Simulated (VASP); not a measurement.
# BaTiO3 with PBEsol: from relaxation to properties, part 8 of 9

How well does PBEsol reproduce what experiment finds for BaTiO3? The cell is relaxed first, and properties follow on it. The start is a cell from a database of measured crystal structures.

VASP 6.6.1, plane waves and PAW; the level of theory is named at each step.

So far, gap on the k-mesh (eV): step 2 (relaxing cell and atoms (PBEsol)) 1.76; step 5 (density of states (PBEsol)) 1.76; step 6 (vibrations at Γ (PBEsol)) 1.76; step 7 (response to an electric field (PBEsol)) 1.87; step 8 (optical spectrum (PBEsol)) 1.76. The relaxed cell has a = 3.968, c = 4.068 Å (conventional setting).

The database entry behind the starting cell differs from later determinations by our own check (c/a about 0.6 % short), so it need not match the best structure at ambient conditions.

### Step 10. A semilocal run for the hybrid's start

This step: PBEsol; plane waves and PAW (Ba_sv, Ti_sv, O) (VASP 6.6.1).

A hybrid converges badly from random orbitals, so a cheap semilocal run writes a WAVECAR on the same mesh first.

INCAR

```
SYSTEM = BaTiO3
PREC = Accurate
ENCUT = 520
EDIFF = 1E-05
NELM = 100
ISMEAR = 0
SIGMA = 0.05
LREAL = .FALSE.
ALGO = Normal
GGA = PS
NBANDS = 26
LORBIT = 11
LWAVE = .TRUE.
LCHARG = .FALSE.
KPAR = 4
```

POSCAR

```
BaTiO3
1.0
    3.9682067146      0.0000000000      0.0000000000
    0.0000000000      3.9682067146      0.0000000000
    0.0000000000      0.0000000000      4.0683841464
Ba Ti O
1 1 3
Direct
    0.0000000000      0.0000000000      0.9984746544
    0.5000000000      0.5000000000      0.4817189877
    0.5000000000      0.5000000000      0.0291996138
    0.5000000000      0.0000000000      0.5168033721
    0.0000000000      0.5000000000      0.5168033721
```

KPOINTS

```
Automatic mesh
0
Gamma
4 4 4
0 0 0
```

The projector-augmented-wave data sets are Ba_sv, Ti_sv and O (PBE family, release 64).

Started as:

```sh
mpirun -np 4 vasp_std
```

Output:

```text
[... set-up lines as in an earlier step ...]
 entering main loop
       N       E                     dE             d eps       ncg     rms          rms(c)
DAV:   1     0.442782549512E+03    0.44278E+03   -0.20958E+04   936   0.166E+03
DAV:   2    -0.329669950435E+01   -0.44608E+03   -0.43106E+03  1130   0.453E+02
DAV:   3    -0.499757573274E+02   -0.46679E+02   -0.46378E+02  1340   0.142E+02
DAV:   4    -0.520103072059E+02   -0.20345E+01   -0.20317E+01  1390   0.264E+01
DAV:   5    -0.520695879748E+02   -0.59281E-01   -0.59271E-01  1266   0.345E+00    0.233E+01
DAV:   6    -0.422103068437E+02    0.98593E+01   -0.60688E+01  1340   0.711E+01    0.100E+01
DAV:   7    -0.421579418222E+02    0.52365E-01   -0.10169E+01  1242   0.232E+01    0.686E+00
DAV:   8    -0.419904596496E+02    0.16748E+00   -0.10744E+00  1158   0.992E+00    0.254E+00
DAV:   9    -0.420062528427E+02   -0.15793E-01   -0.21680E-01  1192   0.298E+00    0.102E+00
DAV:  10    -0.419991929227E+02    0.70599E-02   -0.80518E-02  1242   0.229E+00    0.593E-01
DAV:  11    -0.419955626512E+02    0.36303E-02   -0.18794E-02  1392   0.117E+00    0.928E-02
DAV:  12    -0.419953985299E+02    0.16412E-03   -0.11833E-03  1098   0.337E-01    0.412E-02
DAV:  13    -0.419954466514E+02   -0.48122E-04   -0.72375E-04  1306   0.255E-01    0.723E-02
DAV:  14    -0.419953671280E+02    0.79523E-04   -0.25218E-04  1278   0.116E-01    0.139E-02
DAV:  15    -0.419953654997E+02    0.16283E-05   -0.15886E-05   714   0.272E-02
   1 F= -.41995365E+02 E0= -.41995365E+02  d E =-.315202E-29
 writing wavefunctions
```

It took 13 s on 4 MPI ranks of Intel Xeon Platinum 8259CL at 2.50GHz (Skylake/Cascade Lake), shared host; peak memory 0.72 GiB; 46 s of CPU time.

OUTCAR, selected parts (step 10):

```text
   k-points           NKPTS =     18   k-points in BZ     NKDIM =     18   number of bands    NBANDS=     26

   NELECT =      40.0000    total number of electrons

 E-fermi :   4.1999

 k-point     1 :       0.0000    0.0000    0.0000
  band No.  band energies     occupation
    ...
     16       2.3425      2.00000
     17       2.5457      2.00000
     18       3.2658      2.00000
     19       3.3799      2.00000
     20       3.3799      2.00000
     21       5.5670      0.00000
     22       5.9721      0.00000
     23       5.9721      0.00000
     24       7.9453      0.00000
     25       8.0609      0.00000
    ...

  Total       -0.0402190     -0.0402190      0.0005110      0.0000000      0.0000000      0.0000000
  in kB       -1.0058455     -1.0058455      0.0127798      0.0000000      0.0000000      0.0000000
  external PRESSURE =      -0.6663038 kB  Pullay stress =       0.0000000 kB

 POSITION                                       TOTAL-FORCE (eV/Angst)
 -----------------------------------------------------------------------------------
      0.00000      0.00000      4.06218        -0.000000     -0.000000     -0.006809
      1.98410      1.98410      1.95982         0.000000      0.000000     -0.066274
      1.98410      1.98410      0.11880         0.000000     -0.000000      0.026076
      1.98410      0.00000      2.10255         0.000000     -0.000000      0.023503
      0.00000      1.98410      2.10255         0.000000     -0.000000      0.023503
 -----------------------------------------------------------------------------------
    total drift:                                0.000000      0.000000      0.001599

  FREE ENERGIE OF THE ION-ELECTRON SYSTEM (eV)
  ---------------------------------------------------
  free  energy   TOTEN  =       -41.9953654997 eV

  energy  without entropy=      -41.9953654997  energy(sigma->0) =      -41.99536550

[... 6 parts as in an earlier step ...]

[... 10 further parts left out ...]
```

A gap read on the k-mesh alone can miss the band edges.

Numbers from this step:

```
SCF cycles                     : 15
bands                          : 26
irreducible k-points           : 18
free energy (TOTEN)            : -42.00 eV
Fermi energy                   : 4.200 eV
pressure                       : -0.06663 GPa
gap on the k-mesh              : 1.755 eV
least direct gap on the k-mesh : 2.187 eV
```

Force by atom:

| atom | x (eV/Å) | y (eV/Å) | z (eV/Å) | size |
| --- | --- | --- | --- | --- |
| Ba1 | 0.0000 | 0.0000 | -0.0068 | 0.0068 |
| Ti2 | 0.0000 | 0.0000 | -0.0663 | 0.0663 |
| O3 | 0.0000 | 0.0000 | 0.0261 | 0.0261 |
| O4 | 0.0000 | 0.0000 | 0.0235 | 0.0235 |
| O5 | 0.0000 | 0.0000 | 0.0235 | 0.0235 |

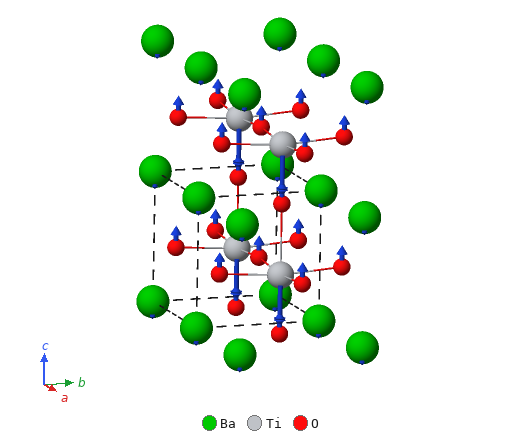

Force as arrows, the longest 0.0663 eV/Å. 2×1×2 cells are drawn. Some periodic images of atoms are drawn too.

### Step 11. Bands along the symmetry lines (HSE06)

This step: HSE06; plane waves and PAW (Ba_sv, Ti_sv, O) (VASP 6.6.1).

HSE06 mixes in a quarter of exact exchange at short range, at far higher cost; in semiconductors this cures much of the gap error, while metals seldom gain.

INCAR

```
SYSTEM = BaTiO3
PREC = Accurate
ENCUT = 520
EDIFF = 1E-06
NELM = 100
ISMEAR = 0
SIGMA = 0.05
LREAL = .FALSE.
ALGO = Normal
LHFCALC = .TRUE.
AEXX = 0.25
GGA = PE
HFSCREEN = 0.2
LASPH = .TRUE.
NBANDS = 26
PRECFOCK = Fast
LORBIT = 11
LWAVE = .FALSE.
LCHARG = .FALSE.
KPAR = 4
```

POSCAR is that of step 10.

KPOINTS is that of step 10.

KPOINTS_OPT

```
Line mode
6
Line-mode
Reciprocal
  0.00000000   0.00000000   0.00000000 GAMMA
  0.00000000   0.50000000   0.00000000 X

  0.00000000   0.50000000   0.00000000 X
  0.50000000   0.50000000   0.00000000 M

  0.50000000   0.50000000   0.00000000 M
  0.00000000   0.00000000   0.00000000 GAMMA

  0.00000000   0.00000000   0.00000000 GAMMA
  0.00000000   0.00000000   0.50000000 Z

  0.00000000   0.00000000   0.50000000 Z
  0.00000000   0.50000000   0.50000000 R

  0.00000000   0.50000000   0.50000000 R
  0.50000000   0.50000000   0.50000000 A

  0.50000000   0.50000000   0.50000000 A
  0.00000000   0.00000000   0.50000000 Z

  0.00000000   0.50000000   0.00000000 X
  0.00000000   0.50000000   0.50000000 R

  0.50000000   0.50000000   0.00000000 M
  0.50000000   0.50000000   0.50000000 A
```

The WAVECAR or CHGCAR of an earlier step is read.

Started as:

```sh
mpirun -np 4 vasp_std
```

Output:

```text
[banner, memory and clock lines left out]
running    4 mpi-ranks, on    1 nodes
 distrk:  each k-point on    1 cores,    4 groups
 distr:  one band on    1 cores,    1 groups

 POSCAR found type information on POSCAR BaTiO
 POSCAR found :  3 types and       5 ions
 LDA part: xc-table for (Slater+PW92), standard interpolation
 found WAVECAR, reading the header
 POSCAR, INCAR and KPOINTS ok, starting setup
 FFT: planning ... GRIDC
 FFT: planning ... GRID_SOFT
 FFT: planning ... GRID
 reading WAVECAR
 the WAVECAR file was read successfully
 initial charge from wavefunction
 entering main loop
       N       E                     dE             d eps       ncg     rms          rms(c)
DAV:   1    -0.487595084538E+02   -0.48760E+02   -0.24527E+00  1118   0.124E+01    0.357E+00
DAV:   2    -0.484882379486E+02    0.27127E+00   -0.77042E-01  1092   0.109E+01    0.666E-01
DAV:   3    -0.485347360414E+02   -0.46498E-01   -0.11079E-01  1232   0.204E+00    0.946E-01
DAV:   4    -0.485248497541E+02    0.98863E-02   -0.38190E-02  1102   0.225E+00    0.363E-01
DAV:   5    -0.485264753969E+02   -0.16256E-02   -0.35739E-03  1070   0.437E-01    0.211E-01
DAV:   6    -0.485261232494E+02    0.35215E-03   -0.13370E-03  1294   0.375E-01    0.114E-01
DAV:   7    -0.485261910873E+02   -0.67838E-04   -0.19762E-04  1102   0.146E-01    0.749E-02
DAV:   8    -0.485261971979E+02   -0.61106E-05   -0.65735E-05  1178   0.958E-02    0.441E-02
DAV:   9    -0.485262058639E+02   -0.86660E-05   -0.76931E-06  1106   0.292E-02    0.251E-02
DAV:  10    -0.485262098975E+02   -0.40336E-05   -0.41994E-06  1116   0.172E-02    0.156E-02
DAV:  11    -0.485262122059E+02   -0.23084E-05   -0.96804E-07   578   0.104E-02    0.989E-03
DAV:  12    -0.485262133316E+02   -0.11257E-05   -0.55018E-07   540   0.704E-03    0.599E-03
DAV:  13    -0.485262139665E+02   -0.63497E-06   -0.22017E-07   526   0.403E-03
   1 F= -.48526214E+02 E0= -.48526214E+02  d E =-.112185E-29
 Start KPOINTS_OPT (optional k-point list driver)
k-point batch [1-18\54]
       N       E                     dE             ncg
DAV:   1     0.732019718340E+03   -0.13607E+05      936
DAV:   2    -0.730220894673E+04   -0.80342E+04      994
DAV:   3    -0.854035882246E+04   -0.12381E+04     1374
DAV:   4    -0.866709400935E+04   -0.12674E+03     1214
DAV:   5    -0.867211110589E+04   -0.50171E+01     1332
DAV:   6    -0.867225819535E+04   -0.14709E+00     1276
DAV:   7    -0.867226115919E+04   -0.29638E-02     1376
DAV:   8    -0.867226121638E+04   -0.57187E-04     1204
DAV:   9    -0.867226121762E+04   -0.12374E-05      830
DAV:  10    -0.867226121770E+04   -0.86215E-07      704
[...]
k-point batch [37-54\54]
       N       E                     dE             ncg
DAV:   1     0.556049545433E+03   -0.22214E+05      936
DAV:   2    -0.748895290993E+04   -0.80450E+04     1038
DAV:   3    -0.867455368602E+04   -0.11856E+04     1406
DAV:   4    -0.876839173357E+04   -0.93838E+02     1220
DAV:   5    -0.877231394450E+04   -0.39222E+01     1408
DAV:   6    -0.877240657013E+04   -0.92626E-01     1274
DAV:   7    -0.877240803146E+04   -0.14613E-02     1368
DAV:   8    -0.877240805749E+04   -0.26024E-04     1142
DAV:   9    -0.877240805810E+04   -0.60633E-06      870
```

Elapsed: 33 min, on 4 MPI ranks; peak memory 1.4 GiB.

From OUTCAR (step 11):

```text
   k-points           NKPTS =     18   k-points in BZ     NKDIM =     64   number of bands    NBANDS=     26

   NELECT =      40.0000    total number of electrons

  exchange ACFDT corr.  =         0.00000000  see jH, gK, PRB 81, 115126

 E-fermi :   3.2990

 k-point     1 :       0.0000    0.0000    0.0000
  band No.  band energies     occupation
    ...
     16       1.3590      2.00000
     17       1.5719      2.00000
     18       2.3484      2.00000
     19       2.4998      2.00000
     20       2.4998      2.00000
     21       6.1742      0.00000
     22       6.5579      0.00000
     23       6.5579      0.00000
     24       8.4455      0.00000
     25       8.5722      0.00000
    ...

 POSITION                                       TOTAL-FORCE (eV/Angst)
 -----------------------------------------------------------------------------------
      0.00000      0.00000      4.06218        -0.000000      0.000000      0.002528
      1.98410      1.98410      1.95982         0.000000      0.000000     -0.253021
      1.98410      1.98410      0.11880         0.000000     -0.000000      0.308635
      1.98410      0.00000      2.10255         0.000000      0.000000     -0.029071
      0.00000      1.98410      2.10255         0.000000      0.000000     -0.029071
 -----------------------------------------------------------------------------------
    total drift:                               -0.000004     -0.000002     -0.001064

  FREE ENERGIE OF THE ION-ELECTRON SYSTEM (eV)
  ---------------------------------------------------
  free  energy   TOTEN  =       -48.5262139665 eV

  energy  without entropy=      -48.5262139665  energy(sigma->0) =      -48.52621397

[... 7 parts as in an earlier step ...]

[... 9 further parts left out ...]
```

Numbers from this step:

```yaml
scf_cycles: 13
free_energy_toten: -48.53 eV
fermi_energy: 3.299 eV
least_gap_on_mesh_and_path: 3.266 eV
least_direct_gap_on_mesh_and_path: 3.674 eV
```

The electronic bands at the labelled points (eV, zero at the valence-band top; v1 is the highest filled band, c1 the lowest empty one):

| point | v4 | v3 | v2 | v1 | c1 | c2 | c3 | c4 |
| --- | --- | --- | --- | --- | --- | --- | --- | --- |
| Γ | -1.34 | -0.56 | -0.41 | -0.41 | 3.27 | 3.65 | 3.65 | 5.54 |
| X | -2.03 | -1.82 | -1.29 | -1.12 | 3.79 | 5.19 | 5.25 | 5.59 |
| M | -2.09 | -1.10 | -1.10 | -0.08 | 5.28 | 5.28 | 5.77 | 6.04 |
| Γ | -1.34 | -0.56 | -0.41 | -0.41 | 3.27 | 3.65 | 3.65 | 5.54 |
| Z | -2.16 | -2.11 | -0.77 | -0.77 | 3.43 | 5.18 | 5.18 | 5.54 |
| R | -1.98 | -1.08 | -1.04 | -0.33 | 5.20 | 5.23 | 5.63 | 6.46 |
| A | -2.65 | -0.25 | -0.25 | 0.00 | 5.91 | 5.91 | 6.00 | 8.01 |
| Z | -2.16 | -2.11 | -0.77 | -0.77 | 3.43 | 5.18 | 5.18 | 5.54 |
| jump to X | -2.03 | -1.82 | -1.29 | -1.12 | 3.79 | 5.19 | 5.25 | 5.59 |
| R | -1.98 | -1.08 | -1.04 | -0.33 | 5.20 | 5.23 | 5.63 | 6.46 |
| jump to M | -2.09 | -1.10 | -1.10 | -0.08 | 5.28 | 5.28 | 5.77 | 6.04 |
| A | -2.65 | -0.25 | -0.25 | 0.00 | 5.91 | 5.91 | 6.00 | 8.01 |

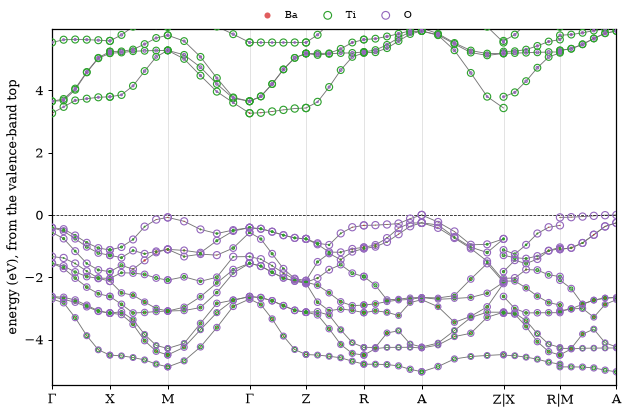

Electronic bands along the path; dots are coloured as in the legend, and their area grows with the weight.

Force by atom:

| atom | x (eV/Å) | y (eV/Å) | z (eV/Å) | size |
| --- | --- | --- | --- | --- |
| Ba1 | 0.000 | 0.000 | 0.003 | 0.003 |
| Ti2 | 0.000 | 0.000 | -0.253 | 0.253 |
| O3 | 0.000 | 0.000 | 0.309 | 0.309 |
| O4 | 0.000 | 0.000 | -0.029 | 0.029 |
| O5 | 0.000 | 0.000 | -0.029 | 0.029 |

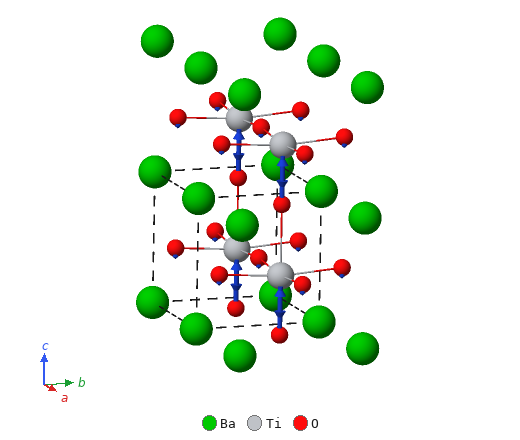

Force as arrows, the longest 0.309 eV/Å. 2×1×2 cells are drawn. Some periodic images of atoms are drawn too.

The gap moves by +1.51 eV against PBEsol, which ran on another mesh.

(Continued in part 9 of 9.)

[Lines on the potential files, build, host, timing and source positions are cut from VASP's logs without a mark.]

[Logs are printed without paths, hosts, clocks, repeated set-up lines and the standing remarks that a program may print on its own settings, such as how far it seeks lower states.]

[Hosts, paths, dates, database ids (printed as entryN), source tags and the programs' standing remarks are cut or masked in the printed files.]

[A measured line is paired with the nearest computed mode of its activity, which favours agreement.]

[In band tables of VASP the shares of atoms and orbitals are scaled to a sum of 1 inside the atoms' spheres.]
